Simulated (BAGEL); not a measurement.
**C2H3FO (acetyl fluoride): HF/aug-cc-pVDZ (density fitting with cc-pvqz-jkfit)**

Aim: the energy change on altering one bond length of C2H3FO (acetyl fluoride) at HF/aug-cc-pVDZ (density fitting with cc-pvqz-jkfit), from 2 runs. 

Program for the calculation: BAGEL 1.2.2.

**Experimental background.**

NIST CCCBDB quotes, for the gas: dipole moment 2.96 D.

The results are compared with them further down.

**1. The structure to begin with**

C2H3FO has 7 atoms, charge 0, and is taken as a singlet. As SMILES, `CC(=O)F`. The coordinates come from a PBE0-D4/def2-TZVP relaxation.

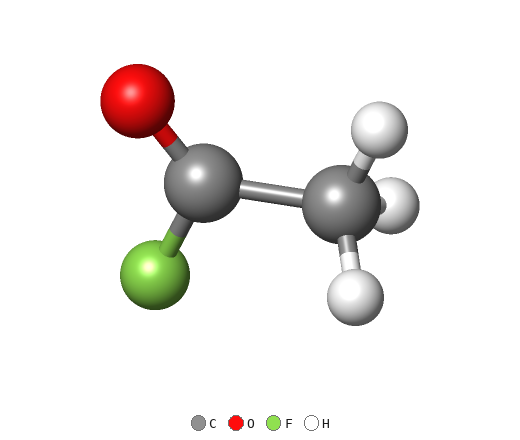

The structure, seen from a chosen angle (carbon grey, oxygen red, fluorine green, hydrogen white).

**2. The energy at HF/aug-cc-pVDZ (density fitting with cc-pvqz-jkfit)**

Contents of job.json:

```json
{ "bagel" : [

{
  "title" : "molecule",
  "basis" : "aug-cc-pvdz.json",
  "df_basis" : "cc-pvqz-jkfit",
  "angstrom" : "true",
  "geometry" : [
    { "atom" : "C", "xyz" : [       0.485310,       0.015050,       0.443640 ] },
    { "atom" : "C", "xyz" : [      -0.694890,      -0.034350,      -0.460580 ] },
    { "atom" : "O", "xyz" : [      -1.835410,      -0.165690,      -0.191770 ] },
    { "atom" : "F", "xyz" : [      -0.310690,       0.097630,      -1.749400 ] },
    { "atom" : "H", "xyz" : [       0.165320,      -0.091900,       1.476660 ] },
    { "atom" : "H", "xyz" : [       1.180650,      -0.783140,       0.176830 ] },
    { "atom" : "H", "xyz" : [       1.009710,       0.962410,       0.304610 ] }
  ]
},

{ "title" : "hf", "charge" : 0 },

{ "title" : "print", "file" : "orbitals.molden", "orbitals" : "true" }

]}
```

The basis set aug-cc-pVDZ is read from a file made from the Basis Set Exchange's data (not shown).

Launch:

```
$ BAGEL_NUM_THREADS=1 BAGEL job.json > job.out
```

The program printed:

```text
* using 1 threads per process

  ===============================================================
  ===============================================================

  *** Geometry ***

  { "atom" : "C", "xyz" : [      0.917103,      0.028440,      0.838358 ] },
  { "atom" : "C", "xyz" : [     -1.313152,     -0.064912,     -0.870370 ] },
  { "atom" : "O", "xyz" : [     -3.468422,     -0.313109,     -0.362393 ] },
  { "atom" : "F", "xyz" : [     -0.587119,      0.184494,     -3.305887 ] },
  { "atom" : "H", "xyz" : [      0.312410,     -0.173666,      2.790483 ] },
  { "atom" : "H", "xyz" : [      2.231105,     -1.479920,      0.334160 ] },
  { "atom" : "H", "xyz" : [      1.908075,      1.818691,      0.575629 ] },

  Number of auxiliary basis functions:      577

  Since a DF basis is specified, we compute 2- and 3-index integrals:
    o Being stored without compression. Storage requirement is 0.065 GB

  Number of basis functions:      119
  Number of electrons      :       32

    * METHOD: MOLECULE                             0.28

  *** RHF ***

  === Nuclear Repulsion ===
   119.2333009203

      * DIIS with orbital gradients will be used.

  === RHF iteration (aug-cc-pvdz.json) ===
      0       -251.56346799          0.01526763           0.07
      1       -251.75534629          0.01009249           0.07
      2       -251.82984031          0.00200849           0.07
      3       -251.83259067          0.00089146           0.07
      4       -251.83321403          0.00020940           0.10
      5       -251.83327402          0.00011509           0.10
      6       -251.83329446          0.00005304           0.07
      7       -251.83330104          0.00000922           0.07
      8       -251.83330117          0.00000305           0.07
      9       -251.83330118          0.00000096           0.07
     10       -251.83330118          0.00000035           0.09
     11       -251.83330118          0.00000013           0.11
     12       -251.83330118          0.00000004           0.07
     13       -251.83330118          0.00000002           0.07
     14       -251.83330118          0.00000001           0.07
    * SCF iteration converged.

    * Permanent dipole moment:
           (   -1.153407,    -0.069608,    -0.591839) a.u.

    * METHOD: HF                                   1.35

    * METHOD: PRINT                                0.01

  ===============================================================
```

Wall time 2.1 s (1 thread of Intel Xeon 6975P-C (Granite Rapids), shared host); peak memory 0.17 GiB.

**3. The distorted shape, same level**

Contents of hf.json:

```json
{ "bagel" : [

{
  "title" : "molecule",
  "basis" : "aug-cc-pvdz.json",
  "df_basis" : "cc-pvqz-jkfit",
  "angstrom" : true,
  "geometry" : [
    { "atom" : "C", "xyz" : [    0.276708,    0.254507,    0.523683 ] },
    { "atom" : "C", "xyz" : [   -0.903492,    0.205107,   -0.380537 ] },
    { "atom" : "O", "xyz" : [   -2.044012,    0.073767,   -0.111727 ] },
    { "atom" : "F", "xyz" : [   -0.519292,    0.337087,   -1.669357 ] },
    { "atom" : "H", "xyz" : [   -0.043282,    0.147557,    1.556703 ] },
    { "atom" : "H", "xyz" : [    1.180650,   -0.783140,    0.176830 ] },
    { "atom" : "H", "xyz" : [    0.801108,    1.201867,    0.384653 ] }
  ]
},
{
  "title" : "hf"
},
{
  "title" : "print",
  "file" : "orbitals.molden",
  "orbitals" : true
}

]}
```

The basis set aug-cc-pVDZ is read from a file made from the Basis Set Exchange's data (not shown).

Launch:

```
$ BAGEL_NUM_THREADS=1 BAGEL hf.json > hf.out
```

The program printed:

```text
* using 1 threads per process

  ===============================================================
  ===============================================================

  *** Geometry ***

  { "atom" : "C", "xyz" : [      0.522902,      0.480949,      0.989617 ] },
  { "atom" : "C", "xyz" : [     -1.707352,      0.387596,     -0.719111 ] },
  { "atom" : "O", "xyz" : [     -3.862623,      0.139399,     -0.211133 ] },
  { "atom" : "F", "xyz" : [     -0.981320,      0.637002,     -3.154628 ] },
  { "atom" : "H", "xyz" : [     -0.081791,      0.278842,      2.941742 ] },
  { "atom" : "H", "xyz" : [      2.231105,     -1.479920,      0.334160 ] },
  { "atom" : "H", "xyz" : [      1.513875,      2.271199,      0.726889 ] },

  Number of auxiliary basis functions:      577

  Since a DF basis is specified, we compute 2- and 3-index integrals:
    o Being stored without compression. Storage requirement is 0.065 GB

  Number of basis functions:      119
  Number of electrons      :       32

    * METHOD: MOLECULE                             0.27

  *** RHF ***

  === Nuclear Repulsion ===
   118.1137407725

      * DIIS with orbital gradients will be used.

  === RHF iteration (aug-cc-pvdz.json) ===
      0       -251.51078390          0.01515011           0.07
      1       -251.70867444          0.01024208           0.07
      2       -251.78767645          0.00204953           0.07
      3       -251.79070355          0.00098450           0.07
      4       -251.79145821          0.00021472           0.07
      5       -251.79152635          0.00011899           0.07
      6       -251.79154680          0.00005631           0.08
      7       -251.79155385          0.00001063           0.13
      8       -251.79155404          0.00000363           0.07
      9       -251.79155406          0.00000118           0.07
     10       -251.79155406          0.00000046           0.07
     11       -251.79155406          0.00000019           0.07
     12       -251.79155406          0.00000005           0.07
     13       -251.79155406          0.00000003           0.08
     14       -251.79155406          0.00000001           0.08
     15       -251.79155406          0.00000000           0.08
    * SCF iteration converged.

    * Permanent dipole moment:
           (   -1.108493,    -0.114175,    -0.602420) a.u.

    * METHOD: HF                                   1.38

    * METHOD: PRINT                                0.01

  ===============================================================
```

Wall time 2 s (1 thread of Intel Xeon 6975P-C (Granite Rapids), shared host); peak memory 0.16 GiB.

**4. Outcome**

At HF/aug-cc-pVDZ (density fitting with cc-pvqz-jkfit):

```
                                                         quantity          value
                                        first shape: total energy  -251.83330 Eh
                                       first shape: dipole moment         3.30 D
                                         first shape: HOMO energy      -13.37 eV
                                         first shape: LUMO energy        0.82 eV
                                       first shape: HOMO–LUMO gap       14.19 eV
                                    distorted shape: total energy  -251.79155 Eh
                                   distorted shape: dipole moment         3.22 D
                                     distorted shape: HOMO energy      -13.24 eV
                                     distorted shape: LUMO energy        0.79 eV
                                   distorted shape: HOMO–LUMO gap       14.03 eV
energy change with the C1–H6 bond stretched from 1.092 to 1.419 Å       1.136 eV
```

With the C1–H6 bond stretched from 1.092 to 1.419 Å the energy rises by 1.14 eV (26 kcal/mol). The first shape isn't relaxed at this level, so the change isn't measured from a minimum. The measured dipole moment is 2.96 D (NIST CCCBDB); the computed value is 0.34 D (11 %) too high.
